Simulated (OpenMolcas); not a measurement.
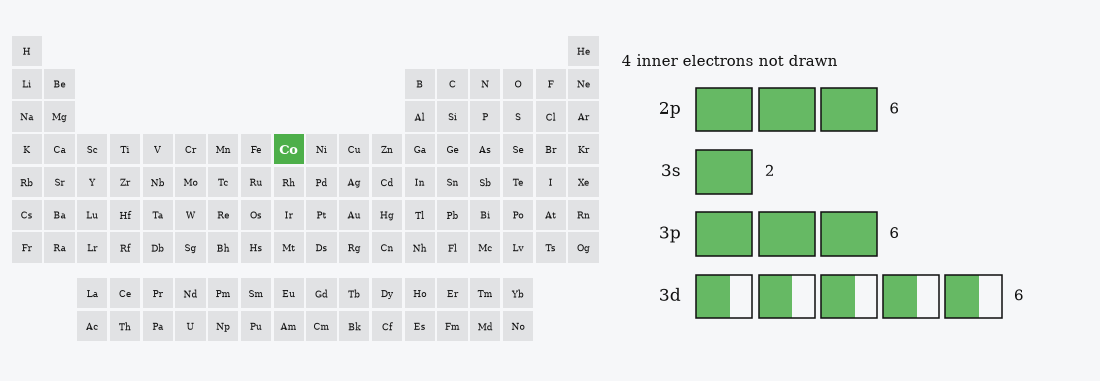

Left, the place of cobalt in the periodic table; right, the outer shells of the leading configuration of the lowest level: a box for each of the 2l + 1 orbitals, shaded by the share of the shell that is filled, with the electron count at the right.

**Co³⁺: multiconfigurational calculation (part 1 of 2)**

- system: Co³⁺, among 6 point charges of −1 e at 1.92 Å, octahedron (Oh), whose field is part of the energies.
- method: state-averaged CASSCF, active space 6 electrons in the shell 3d, basis ANO-RCC-VTZP, DKH2 scalar Hamiltonian, spin-orbit coupling by RASSI with atomic mean-field integrals (OpenMolcas)

The input:
```
&GATEWAY
Coord
1

Co 0.0 0.0 0.0
Basis=ANO-RCC-VTZP
Group=XYZ
NoMove
AngMom=0.0 0.0 0.0
AMFI
XField
3 Angstrom 0
1.920000 0.000000 0.000000 -1.000000
0.000000 1.920000 0.000000 -1.000000
0.000000 0.000000 1.920000 -1.000000
&SEWARD
&RASSCF
FileOrb=start.orb
Symmetry=1
Spin=5
nActEl=6 0 0
Inactive=3 6
Ras2=5 0
CIRoot=5 5 1
SDav=5
CIMx=300
Iter=120 100
PrWF=0.3
OrbListing=Nothing
MaxOrb=0
>>> COPY $Project.JobIph JOB001
&RASSCF
FileOrb=start.orb
Symmetry=1
Spin=3
nActEl=6 0 0
Inactive=3 6
Ras2=5 0
CIRoot=45 45 1
SDav=45
CIMx=300
Iter=120 100
PrWF=0.3
OrbListing=Nothing
MaxOrb=0
>>> COPY $Project.JobIph JOB002
&RASSCF
FileOrb=start.orb
Symmetry=1
Spin=1
nActEl=6 0 0
Inactive=3 6
Ras2=5 0
CIRoot=50 50 1
SDav=50
CIMx=300
Iter=120 100
PrWF=0.3
OrbListing=Nothing
MaxOrb=0
>>> COPY $Project.JobIph JOB003
&RASSI
NrOfJobIphs=3 5 45 50
1 2 3 4 5
1 2 3 4 5 6 7 8 9 10 11 12 13 14 15 16 17 18 19 20 21 22 23 24 25 26 27
28 29 30 31 32 33 34 35 36 37 38 39 40 41 42 43 44 45
1 2 3 4 5 6 7 8 9 10 11 12 13 14 15 16 17 18 19 20 21 22 23 24 25 26 27
28 29 30 31 32 33 34 35 36 37 38 39 40 41 42 43 44 45 46 47 48 49 50
IphNames
JOB001
JOB002
JOB003
EJob
SpinOrbit
DIPRint=1.0
SOCoupling=1000.0
Subsets=2
Property=9
'ANGMOM' 1 'ANGMOM' 2 'ANGMOM' 3 'MLTPL  1' 1 'MLTPL  1' 2 'MLTPL  1' 3
'AMFI' 1 'AMFI' 2 'AMFI' 3
SOProperty=3
'ANGMOM' 1 'ANGMOM' 2 'ANGMOM' 3
```

The file start.orb holds starting orbitals from an earlier step. A driver script formed the levels outside the program, from RASSI's spin-orbit matrix and the active-space energies, averaged over the components of each term or state.

Hardware: 1 thread of Arm Neoverse V1, 24 GiB of memory available, shared host.

Launched with:
```bash
OMP_NUM_THREADS=1 MOLCAS_MEM=1689 MOLCAS_PROJECT=a pymolcas a.inp > a.log  # once for each step of the input, in one work folder
```

The program's output (extracts):
```
--- SEWARD ---
Basis set label: CO.ANO-RCC...6S5P3D2F1G.

      Electronic valence basis set:
      ------------------
      Associated Effective Charge  27.000000 au
      Associated Actual Charge     27.000000 au
      Nuclear Model: Point charge

      Shell  nPrim  nBasis  Cartesian Spherical Contaminant
         s      21       6        X
         p      15       5        X
         d      10       3                 X
         f       6       2                 X
         g       4       1                 X
                  Relativistic Douglas-Kroll-Hess integrals:
                    - DKH order of Hamiltonian: 2
                    - DKH order of Properties : 0
                  Atomic mean-field integrals
--- RASSCF ---
Wave function specifications:
      -----------------------------

      Number of closed shell electrons          18
      Number of electrons in active shells       6
      Max number of holes in RAS1 space          0
      Max nr of electrons in RAS3 space          0
      Number of inactive orbitals                9
      Number of active orbitals                  5
      Number of secondary orbitals              45
      Spin quantum number                      2.0
      State symmetry                             1
Orbital specifications:
      -----------------------

      Symmetry species                           1   2
                                                ag  au
      Frozen orbitals                            0   0
      Inactive orbitals                          3   6
      Active orbitals                            5   0
      RAS1 orbitals                              0   0
      RAS2 orbitals                              5   0
      RAS3 orbitals                              0   0
      Secondary orbitals                        22  23
      Deleted orbitals                           0   0
      Number of basis functions                 30  29
      Number of CSFs                             5
      Number of root(s) required                 5
      Iter CI   SX   CI       RASSCF       Energy    max ROT     max BLB   max BLB  Level Ln srch  Step   QN
          iter iter root      energy       change     param      element    value   shift minimum  type update
 Nr of preliminary CI iterations:   1
      Total energies have been shifted. Add                -1000.00 au
        1   1    9    0  -394.47288424    0.00E+00   1.71E-01*   6  14 1  4.94E-01*  0.00   0.00    SX    NO
        2   1    9    0  -394.74474817   -2.72E-01* -6.44E-02    4  10 2  3.60E-01*  0.15   0.00    SX    NO
        3   1    9    0  -394.78661688   -4.19E-02*  4.78E-02    6  12 2 -1.58E-01*  0.00   0.00    SX    NO
        4   1    8    0  -394.79814684   -1.15E-02*  3.32E-02    6  12 2  1.17E-01*  0.06   0.00    SX    NO
        5   1    8    0  -394.80347753   -5.33E-03* -1.28E-02    6  12 2 -7.91E-02*  0.00   0.59    LS   YES
        6   1    7    0  -394.80845593   -4.98E-03* -1.07E-03    6  14 1  3.42E-03*  0.00   1.06    QN   YES
        7   1    6    0  -394.80847476   -1.88E-05* -1.38E-04    4  10 2  2.33E-04*  0.00   0.98    QN   YES
        8   1    5    0  -394.80847483   -6.96E-08*  3.23E-05    6  12 2  4.45E-05   0.00   0.83    QN   YES
        9   1    4    0  -394.80847483   -5.51E-09   1.25E-06    8  16 1  2.92E-06   0.00   1.02    QN   YES
      Convergence after  9 iterations
       10   1    4    0  -394.80847483   -1.71E-11   1.25E-06    6  19 1 -2.29E-07   0.00   1.02    QN   YES
      Natural orbitals and occupation numbers for root  1
      sym 1:   1.000000   2.000000   1.000000   1.000000   1.000000
      Natural orbitals and occupation numbers for root  2
      sym 1:   2.000000   1.000000   1.000000   1.000000   1.000000
      Natural orbitals and occupation numbers for root  3
      sym 1:   1.000000   1.000000   1.000000   2.000000   1.000000
::    RASSCF root number  1 Total energy:  -1394.81262135
::    RASSCF root number  2 Total energy:  -1394.81262135
::    RASSCF root number  3 Total energy:  -1394.81262135
::    RASSCF root number  4 Total energy:  -1394.80225506
::    RASSCF root number  5 Total energy:  -1394.80225506
--- RASSCF ---
Wave function specifications:
      -----------------------------

      Number of closed shell electrons          18
      Number of electrons in active shells       6
      Max number of holes in RAS1 space          0
      Max nr of electrons in RAS3 space          0
      Number of inactive orbitals                9
      Number of active orbitals                  5
      Number of secondary orbitals              45
      Spin quantum number                      1.0
      State symmetry                             1
Orbital specifications:
      -----------------------

      Symmetry species                           1   2
                                                ag  au
      Frozen orbitals                            0   0
      Inactive orbitals                          3   6
      Active orbitals                            5   0
      RAS1 orbitals                              0   0
      RAS2 orbitals                              5   0
      RAS3 orbitals                              0   0
      Secondary orbitals                        22  23
      Deleted orbitals                           0   0
      Number of basis functions                 30  29
      Number of CSFs                            45
      Number of root(s) required                45
      Iter CI   SX   CI       RASSCF       Energy    max ROT     max BLB   max BLB  Level Ln srch  Step   QN
          iter iter root      energy       change     param      element    value   shift minimum  type update
 Nr of preliminary CI iterations:   1
      Total energies have been shifted. Add                -1000.00 au
        1   1    7    0  -394.62931150    0.00E+00   9.55E-03    8  16 1 -2.15E-02*  0.00   0.00    SX    NO
        2   1    8    0  -394.62985764   -5.46E-04*  4.84E-03    4  12 2 -2.15E-02*  0.00   0.00    SX    NO
        3   1    8    0  -394.62998656   -1.29E-04* -3.86E-03    4  12 2  1.29E-02*  0.00   0.00    SX    NO
        4   1    7    0  -394.63005213   -6.56E-05*  2.81E-03    4  12 2 -9.98E-03*  0.00   0.00    SX    NO
        5   1    7    0  -394.63008847   -3.63E-05*  1.19E-03    4  12 2  7.32E-03*  0.00   0.58    LS   YES
        6   1    5    0  -394.63013200   -4.35E-05*  9.19E-06    8  16 1 -3.40E-05   0.00   1.01    QN   YES
        7   1    4    0  -394.63013201   -2.18E-09  -6.83E-07    4  12 2 -4.17E-06   0.00   1.03    QN   YES
      Convergence after  7 iterations
        8   1    4    0  -394.63013201   -1.57E-11  -6.83E-07    4  12 2 -6.55E-07   0.00   1.03    QN   YES
      Natural orbitals and occupation numbers for root  1
      sym 1:   0.979823   1.600041   1.636458   1.283519   0.500158
      Natural orbitals and occupation numbers for root  2
      sym 1:   0.974451   1.286945   1.635868   1.597585   0.505151
      Natural orbitals and occupation numbers for root  3
      sym 1:   0.455110   1.254466   1.629228   1.632933   1.028262
::    RASSCF root number  1 Total energy:  -1394.69890685
::    RASSCF root number  2 Total energy:  -1394.69890685
::    RASSCF root number  3 Total energy:  -1394.69890685
::    RASSCF root number  4 Total energy:  -1394.69577230
::    RASSCF root number  5 Total energy:  -1394.69577230
::    RASSCF root number  6 Total energy:  -1394.69577230
::    RASSCF root number  7 Total energy:  -1394.69078239
::    RASSCF root number  8 Total energy:  -1394.69078239
::    RASSCF root number  9 Total energy:  -1394.69078239
::    RASSCF root number 10 Total energy:  -1394.68905552
::    RASSCF root number 11 Total energy:  -1394.68905552
::    RASSCF root number 12 Total energy:  -1394.68061212
::    RASSCF root number 13 Total energy:  -1394.68061212
::    RASSCF root number 14 Total energy:  -1394.68061212
::    RASSCF root number 15 Total energy:  -1394.67467815
::    RASSCF root number 16 Total energy:  -1394.67467815
::    RASSCF root number 17 Total energy:  -1394.67467815
::    RASSCF root number 18 Total energy:  -1394.67214955
::    RASSCF root number 19 Total energy:  -1394.67214955
::    RASSCF root number 20 Total energy:  -1394.67214955
::    RASSCF root number 21 Total energy:  -1394.67179491
::    RASSCF root number 22 Total energy:  -1394.66571806
::    RASSCF root number 23 Total energy:  -1394.66571806
::    RASSCF root number 24 Total energy:  -1394.66571806
::    RASSCF root number 25 Total energy:  -1394.66072310
::    RASSCF root number 26 Total energy:  -1394.66072310
::    RASSCF root number 27 Total energy:  -1394.65670739
::    RASSCF root number 28 Total energy:  -1394.65670739
::    RASSCF root number 29 Total energy:  -1394.65670739
::    RASSCF root number 30 Total energy:  -1394.65628208
--- RASSCF ---
Wave function specifications:
      -----------------------------

      Number of closed shell electrons          18
      Number of electrons in active shells       6
      Max number of holes in RAS1 space          0
      Max nr of electrons in RAS3 space          0
      Number of inactive orbitals                9
      Number of active orbitals                  5
      Number of secondary orbitals              45
      Spin quantum number                      0.0
      State symmetry                             1
Orbital specifications:
      -----------------------

      Symmetry species                           1   2
                                                ag  au
      Frozen orbitals                            0   0
      Inactive orbitals                          3   6
      Active orbitals                            5   0
      RAS1 orbitals                              0   0
      RAS2 orbitals                              5   0
      RAS3 orbitals                              0   0
      Secondary orbitals                        22  23
      Deleted orbitals                           0   0
      Number of basis functions                 30  29
      Number of CSFs                            50
      Number of root(s) required                50
      Iter CI   SX   CI       RASSCF       Energy    max ROT     max BLB   max BLB  Level Ln srch  Step   QN
          iter iter root      energy       change     param      element    value   shift minimum  type update
 Nr of preliminary CI iterations:   1
      Total energies have been shifted. Add                -1000.00 au
        1   1    6    0  -394.54136927    0.00E+00  -4.48E-03    8  16 1 -1.01E-02*  0.00   0.00    SX    NO
        2   1    7    0  -394.54150399   -1.35E-04*  2.38E-03    6  10 2 -1.07E-02*  0.00   0.00    SX    NO
        3   1    7    0  -394.54153568   -3.17E-05* -1.89E-03    6  10 2  6.45E-03*  0.00   0.00    SX    NO
        4   1    7    0  -394.54155211   -1.64E-05* -1.38E-03    6  10 2 -5.01E-03*  0.00   0.00    SX    NO
        5   1    7    0  -394.54156122   -9.11E-06*  5.88E-04    6  10 2  3.69E-03*  0.00   0.57    LS   YES
        6   1    4    0  -394.54157239   -1.12E-05* -3.03E-06    8  16 1 -1.02E-05   0.00   1.00    QN   YES
        7   1    4    0  -394.54157239   -3.01E-10  -3.90E-07    6  10 2 -2.45E-06   0.00   1.10    QN   YES
      Convergence after  7 iterations
        8   1    4    0  -394.54157239   -2.50E-12  -3.90E-07    6  10 2 -1.41E-07   0.00   1.10    QN   YES
      Natural orbitals and occupation numbers for root  1
      sym 1:   0.248995   1.834003   1.834003   1.834003   0.248995
      Natural orbitals and occupation numbers for root  2
      sym 1:   0.664876   1.903244   1.375201   1.486711   0.569969
      Natural orbitals and occupation numbers for root  3
      sym 1:   0.383196   1.892852   1.166312   1.705380   0.852259
::    RASSCF root number  1 Total energy:  -1394.64753358
::    RASSCF root number  2 Total energy:  -1394.64281257
::    RASSCF root number  3 Total energy:  -1394.64281257
::    RASSCF root number  4 Total energy:  -1394.64281257
::    RASSCF root number  5 Total energy:  -1394.63822844
::    RASSCF root number  6 Total energy:  -1394.63822844
::    RASSCF root number  7 Total energy:  -1394.63822844
::    RASSCF root number  8 Total energy:  -1394.63155432
::    RASSCF root number  9 Total energy:  -1394.63155432
::    RASSCF root number 10 Total energy:  -1394.63091691
::    RASSCF root number 11 Total energy:  -1394.62982532
::    RASSCF root number 12 Total energy:  -1394.62982532
::    RASSCF root number 13 Total energy:  -1394.62982532
::    RASSCF root number 14 Total energy:  -1394.62828697
::    RASSCF root number 15 Total energy:  -1394.62579614
::    RASSCF root number 16 Total energy:  -1394.62579614
::    RASSCF root number 17 Total energy:  -1394.62579614
::    RASSCF root number 18 Total energy:  -1394.62298852
::    RASSCF root number 19 Total energy:  -1394.62298852
::    RASSCF root number 20 Total energy:  -1394.61720482
::    RASSCF root number 21 Total energy:  -1394.61720482
::    RASSCF root number 22 Total energy:  -1394.61720482
::    RASSCF root number 23 Total energy:  -1394.59274564
::    RASSCF root number 24 Total energy:  -1394.58297407
::    RASSCF root number 25 Total energy:  -1394.58297407
::    RASSCF root number 26 Total energy:  -1394.58297407
::    RASSCF root number 27 Total energy:  -1394.57371774
::    RASSCF root number 28 Total energy:  -1394.57371774
::    RASSCF root number 29 Total energy:  -1394.54460711
::    RASSCF root number 30 Total energy:  -1394.54280509
```

(Continued in part 2.) Outcome of the run: converged.

Cost: the OpenMolcas run behind this took 26 s on one thread of Arm Neoverse V1. The machine was shared with other jobs, which can slow a run.
